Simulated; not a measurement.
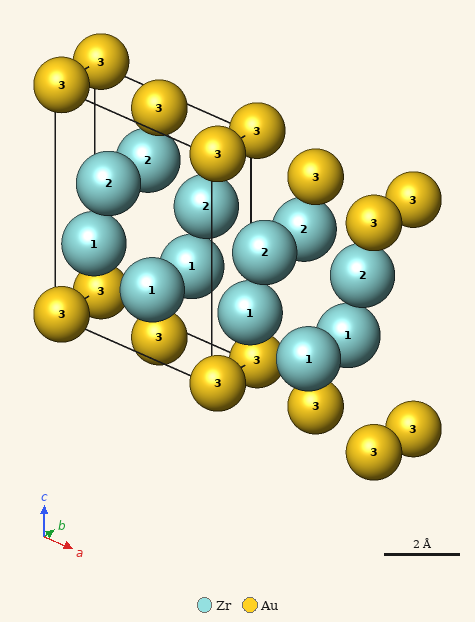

**Figure 1.** The structure as given in the input (spheres-only view of the cell 2 times as large as that of the calculation, set on its symmetry axes, repeated 2 × 1 × 1, seen slightly off an axis; atoms are numbered from 1 in the order of the input).

## Single-point calculation of Zr$_{2}$Au

Zr$_{2}$Au (3 atoms in the cell), computed with DFT, r2SCAN, plane waves, PAW, no spin polarisation.

The structure derives from an entry of the Crystallography Open Database. Figures and captions count atoms from 1; the log counts them from 0 in places.

### Input file
```yaml
crystal:
  lattice:
    - [-1.636, 1.636, 5.75]
    - [1.636, -1.636, 5.75]
    - [1.636, 1.636, -5.75]
  atoms:
    - { symbol: Zr, position: [0.3196, 0.3196, -0.06] }
    - { symbol: Zr, position: [0.66, 0.66, 0.0] }
    - { symbol: Au, position: [0.0204, 0.0204, 0.06] }
kpoints:
  mp_grid: { grid: [13, 13, 13] }
scf:
  occupations: { method: fermi_dirac, width: 0.05 }
  initial_density: { chi_scale: 0.3 }
hamiltonian:
  xc: r2scan
  pseudopotentials: { kind: paw }
output:
  forces: true
  stress: true
  eigenvalues: true
  efg: { contact_densities: true }
  populations: true
accuracy: medium
```

Launch command:
```bash
dft run input.yaml --threads 1 --pin off --max-ram 3072MiB --backend cpu --events-out ev --progress --plain --runs-dir out
```

### The program's output
```
basis.fft_grid_basis auto: the FFT boxes are laid along the combinations [[1, 0, 1], [0, 1, 1], [0, 0, 1]] of the cell's own vectors, 3.272, 3.272 and 6.198 Å long. The dense box has 24×24×48 points. Along the cell's own vectors, as sized, it would have 48×48×48, 4.00 times as many. basis.fft_grid_basis: typed keeps the cell's own vectors: state it where this run's energies or levels are differenced outside the engine with another run's, or held beside a run that keeps those vectors.
Zr, Au: output.efg is read without spin–orbit coupling, which moves field gradients at and beside such atoms by some per cent and up to a factor of two; PAW files take it under magnetization.noncollinear and magnetization.spin_orbit
Engine: dft, x86_64-unknown-linux-gnu
Pseudopotentials: kind: paw
Pseudopotential: Zr, paw, valence charge 12, recommended cutoff 500 eV (meta_gga), Zr.paw
Pseudopotential: Au, paw, valence charge 19, recommended cutoff 500 eV (meta_gga), Au.paw
Functional definition: r2SCAN
  parameter k0 = 0.174
  parameter k1 = 0.065
  parameter a1 = 4.9479
  exchange = r2scan_x(k0 = k0, k1 = k1, a1 = a1)
  correlation = r2scan_c
Crystal: 3 atoms, lattice volume = 61.559 Å³
Basis set: ecut = 500 eV, 1565 PW (Γ), FFT grids on a1+a3, a2+a3, a3, exchange–correlation on 96×96×192 points (64 copies of the dense FFT grid, shifted against one another)
Bands: 26, of which v1, the nominal top of the filled ones, is band 22 counted from 1 (21 counted from 0)
Symmetry: 2 space group operations
Space group: Cm (ITA 8), of the structure as read, at distance tolerance 3.9e-5 Å
k-points: 595 of 2197 (time reversal used)
Non-local potential: Zr, projectors of the file, l = 0: 3, l = 1: 2, l = 2: 2, l = 3: 2
Non-local potential: Au, projectors of the file, l = 0: 3, l = 1: 2, l = 2: 2, l = 3: 1
PAW form: soft (Blöchl's): semilocal exchange-correlation on the pseudo side does not see the compensation charge
PAW frozen core: Zr, regenerated for the run's functional (the file was generated under x = pbe(κ = 0.804, μ = 0.2195149727645171), c = pbe(β = 0.06672455060314922))
PAW frozen core: Au, regenerated for the run's functional (the file was generated under x = pbe(κ = 0.804, μ = 0.2195149727645171), c = pbe(β = 0.06672455060314922))
PAW one-centre angular grid: Zr, 590 points (default); XC on 160 Gauss nodes
PAW one-centre angular grid: Au, 590 points (default); XC on 160 Gauss nodes
Initial density: superposition of atomic densities (chi_scale 0.3, normalization cell, long waves kept (reshape's long-wave potential 0.14 eV rms))
Initial wavefunctions: pseudopotential atomic-orbital guess
Functional: x = r2scan, c = r2scan; τ floored in thin density (d = 2e-4 eV/Å³)
SCF iter   1: F=—  HF=-21724.616706 eV  |F-HF|=—  |Δ(HF+E_count)|=         —  Δρ=7.24e-1  dr2=1.13e3  dr2_τ=2.85e1  ethr=3.10e-3  ⟨swp⟩=6.4  Hψ=70439  notcnv=0
preconditioner: auto → Kerker (q_TF=auto, 2.570 Å⁻¹)  [metal: Δε(μ)=0.000 eV  Ē_g=6.670 eV  σ=0.050 eV  W_gap=0.00  n_scr=20 (ndim 8)  ℏωp=20.6 eV  f_vac=0.000  D(μ)=4.62/eV (n_scr^D=50)]
SCF iter   2: F=—  HF=-21554.744997 eV  |F-HF|=—  |Δ(HF+E_count)|=    1.70e2  Δρ=1.20e-1  dr2=2.44e1  dr2_τ=2.83e1  ethr=3.10e-3  ⟨swp⟩=8.2  Hψ=94468  notcnv=0  defer=21
SCF iter   3: F=—  HF=-21556.037596 eV  |F-HF|=—  |Δ(HF+E_count)|=    1.29e0  Δρ=7.19e-2  dr2=1.29e1  dr2_τ=1.16e-1  ethr=3.10e-3  ⟨swp⟩=3.5  Hψ=38029  notcnv=0  defer=6
SCF iter   4: F=—  HF=-21554.777142 eV  |F-HF|=—  |Δ(HF+E_count)|=    1.26e0  Δρ=2.00e-2  dr2=1.22e0  dr2_τ=5.83e-2  ethr=3.10e-3  ⟨swp⟩=4.7  Hψ=38238  notcnv=0  defer=18
SCF iter   5: F=—  HF=-21554.652176 eV  |F-HF|=—  |Δ(HF+E_count)|=   1.25e-1  Δρ=8.17e-3  dr2=1.29e-1  dr2_τ=8.08e-3  ethr=2.85e-3  ⟨swp⟩=2.7  Hψ=25069  notcnv=0  defer=7
SCF iter   6: F=—  HF=-21554.639411 eV  |F-HF|=—  |Δ(HF+E_count)|=   1.28e-2  Δρ=3.30e-3  dr2=1.72e-2  dr2_τ=6.70e-4  ethr=2.99e-4  ⟨swp⟩=4.4  Hψ=23461  notcnv=0  defer=60
SCF iter   7: F=—  HF=-21554.637553 eV  |F-HF|=—  |Δ(HF+E_count)|=   1.86e-3  Δρ=9.62e-4  dr2=1.27e-3  dr2_τ=8.92e-5  ethr=4.01e-5  ⟨swp⟩=2.2  Hψ=23624  notcnv=0  defer=7
SCF iter   8: F=—  HF=-21554.637508 eV  |F-HF|=—  |Δ(HF+E_count)|=   4.57e-5  Δρ=2.33e-4  dr2=1.01e-4  dr2_τ=8.00e-6  ethr=2.96e-6  ⟨swp⟩=2.8  Hψ=31088  notcnv=0  defer=2
SCF iter   9: F=—  HF=-21554.637503 eV  |F-HF|=—  |Δ(HF+E_count)|=   5.10e-6  Δρ=8.07e-5  dr2=9.32e-6  dr2_τ=2.58e-7  ethr=2.34e-7  ⟨swp⟩=2.0  Hψ=18308  notcnv=0
SCF iter  10: F=—  HF=-21554.637496 eV  |F-HF|=—  |Δ(HF+E_count)|=   6.34e-6  Δρ=1.67e-5  dr2=3.34e-7  dr2_τ=1.09e-8  ethr=2.17e-8  ⟨swp⟩=2.2  Hψ=21708  notcnv=0
SCF iter  11: F=-21554.637496 eV  HF=-21554.637496 eV  |F-HF|=7.80e-9  |Δ(HF+E_count)|=   9.10e-8  Δρ=4.66e-6  dr2=1.51e-8  dr2_τ=5.44e-10  ethr=2.33e-10  ⟨swp⟩=9.7  Hψ=89216  notcnv=0
SCF 1 converged in 11 iterations: F = -21554.637496 eV  dr2 = 1.51e-8
  greatest PAW one-centre occupation: 1.003 electrons in one spin orbital (limit 2), on the Au atom at site 2 (counted from 0), in its partial waves of l = 0
```

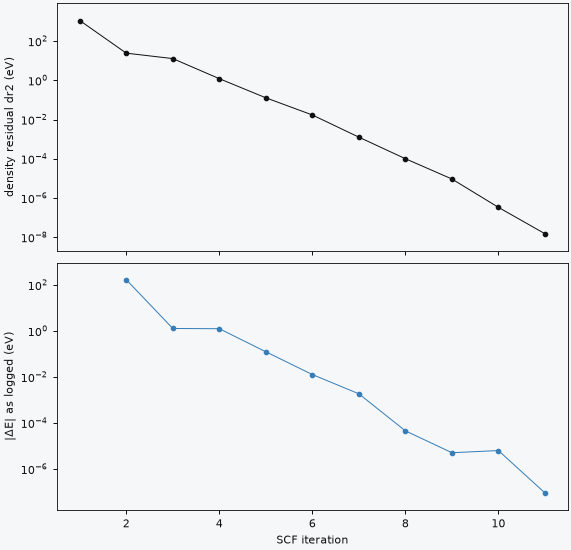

**Figure 2.** Convergence of the self-consistent field: density residual dr2 and size of the energy change against the SCF iteration. The residual falls at every step.

```
SCF converged after 11 iterations
Free energy (F): -21554.637496 eV
Harris-Foulkes:  -21554.637496 eV  (|F-HF|=7.80e-9)
Internal energy: -21554.625772 eV  (E = F + TS)
E sigma→0 (E₀):  -21554.631634 eV
Entropy (-TS):   -0.011725 eV (-3.908 meV/atom)
Fermi energy:    16.644340 eV
--- Per-component energies (eV) ---
  E_band       = -477.676571
  E_kinetic    = 1271.856595
  E_local      = -3557.059492  (includes V_loc(G=0)·N_el)
  E_nonlocal   = 230.312970
  E_hartree    = 1399.019640
  E_xc         = -531.664826
  E_vxc        = -732.729042  (∫ρ·V_xc dr)
  E_paw        = -15670.979524  (= ΣΔE_a)
  E_vpaw       = -534.562997  (= ΣTr[D̂ρ^β])
  E_aug_tail   = 0.000760  (compensation charges beyond the density's cutoff)
  E_vtau       = 46.464292  (kinetic-family band-sum trace: ∫τ·v_τ [+ j·A + Jᵃ·Aᵃ] dr)
  E_ewald      = -4695.606087
  E_core_change = -0.505807  (= ΣΔE_core)
  E_smearing   = -0.011725  (= −TS)
  E_closure    = 0.000000  (closes the sum)
  Σ components = -21554.637496   (vs F -21554.637496, Δ=0.00e0)
--- Forces (eV/Å), atoms counted from 1 ---
  atom   1  Zr     1.07618800     1.07618800    -1.48064279
  atom   2  Zr    -0.20121155    -0.20121155     0.49579710
  atom   3  Au    -0.87500503    -0.87500503     0.98472043
  max |Σ_I F_I| component: 1.25e-4 eV/Å
--- Stress (GPa, compression-positive) ---
        6.851857       1.400024      -1.535845
        1.400024       6.851857      -1.535845
       -1.535845      -1.535845       6.944175
  P = ⅓ Tr σ = 6.8826 GPa (68.826 kbar)
--- PAW observables at the nuclei: V_zz in 10²¹ V/m², potentials from the cell's mean, atoms counted from 1 ---
  atom   1  Zr V_zz =    +2.809911   η = 0.9009   by run symmetry: allowed
            electrostatic potential = -5930.953968 V   contact ρ = 490173.709618 e/Å³
  atom   2  Zr V_zz =    -2.067883   η = 0.6052   by run symmetry: allowed
            electrostatic potential = -5930.727782 V   contact ρ = 490170.828595 e/Å³
  atom   3  Au V_zz =   -22.282725   η = 0.2199   by run symmetry: allowed
            electrostatic potential = -16456.587937 V   contact ρ = 13073275.109589 e/Å³
--- Band table (eV; the first three rows and the last of 595) ---
  k-point 0: bands = ["-92.2244", "-43.0848", "-43.0339", "-42.9903", "-34.0968", "-33.9680", "-11.7084", "-11.2767", "-11.2535", "-11.1470", "-11.0625", "-11.0421", "8.3537", "9.8524", "10.3613", "11.2680", "11.3353", "11.7381", "13.2788", "14.9095", "15.9277", "17.1258", "18.4482", "18.6127", "18.9159", "19.2852"]
  k-point 1: bands = ["-92.2243", "-43.0858", "-43.0354", "-42.9905", "-34.0893", "-33.9665", "-11.6959", "-11.3128", "-11.2809", "-11.1493", "-11.0817", "-11.0555", "8.5815", "9.9487", "10.4479", "11.1928", "11.2769", "11.6336", "13.5603", "15.0609", "15.7456", "17.1712", "18.0312", "18.4915", "18.5373", "19.4224"]
  k-point 2: bands = ["-92.2242", "-43.0887", "-43.0394", "-42.9909", "-34.0688", "-33.9623", "-11.6666", "-11.3792", "-11.3561", "-11.2111", "-11.1347", "-11.0616", "9.2197", "10.2308", "10.6656", "11.0099", "11.1325", "11.3700", "14.2457", "15.4062", "15.4225", "17.2495", "17.6799", "18.1539", "18.4415", "18.8736"]
  k-point 594: bands = ["-92.2244", "-43.0853", "-43.0347", "-42.9904", "-34.0847", "-33.9758", "-11.5889", "-11.3368", "-11.2632", "-11.2153", "-11.0801", "-11.0580", "9.0122", "9.8684", "10.4502", "11.1134", "11.3118", "11.6731", "12.0591", "15.3191", "16.0503", "16.8255", "17.6193", "17.8497", "19.2126", "19.9664"]
--- Löwdin populations: 3 sites ---
  site symbol       q [e]
     0     Zr     11.9964
     1     Zr     11.9538
     2     Au     18.6398
  spilling = 0.009536 (of n_electrons = 43.000000)
```

### File populations.tsv
```
# site	symbol	l	j	q
# orbitals = lowdin
# n_electrons = 43.000000
# spilling = 0.009536
0	Zr	0_4S	-	1.952193
0	Zr	0_5S	-	0.858495
0	Zr	1_4P	-	5.984946
0	Zr	2_4D	-	3.200730
1	Zr	0_4S	-	1.956533
1	Zr	0_5S	-	0.854310
1	Zr	1_4P	-	5.983738
1	Zr	2_4D	-	3.159215
2	Au	0_5S	-	1.978107
2	Au	0_6S	-	1.161369
2	Au	1_5P	-	5.986964
2	Au	2_5D	-	9.513359
```

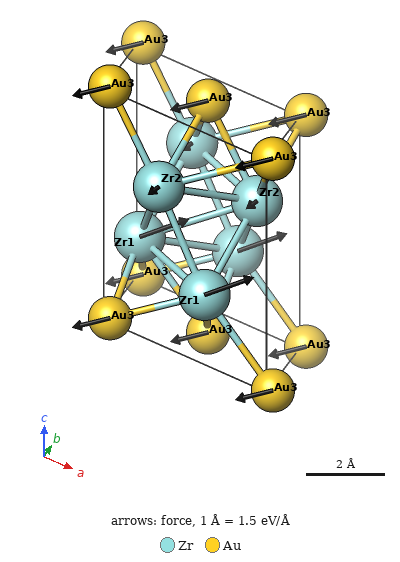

**Figure 3.** Forces on the atoms as black arrows (ball-and-stick view of the cell 2 times as large as that of the calculation, set on its symmetry axes, seen slightly off an axis; atoms are numbered from 1 in the order of the input). The largest act on Zr1 (2.12 eV/Å); Au3 (1.58 eV/Å). The geometry is not a stationary point of this energy.

### Key numbers

```csv
quantity,value
outcome,converged
space group (tolerance 0.01 Å),Cm (8)
electrons treated,43
free energy,−21554.6375 eV
Fermi energy,16.644 eV
pressure,6.88 GPa
largest force (length of the vector),2.123 eV/Å
hardware,"1 thread of Intel Xeon (Sapphire Rapids), 16 GiB of memory available, shared host"
wall time,3 min
peak memory,1.3 GiB
```

Settings chosen away from the usual ones: scf.initial_density.chi_scale = 0.3, accuracy = "medium". The program warns: the field gradients leave out spin–orbit coupling. Spin–orbit coupling is left out, which matters for Au. The cell is under a pressure of 6.9 GPa at this level, so it is not at its equilibrium volume.
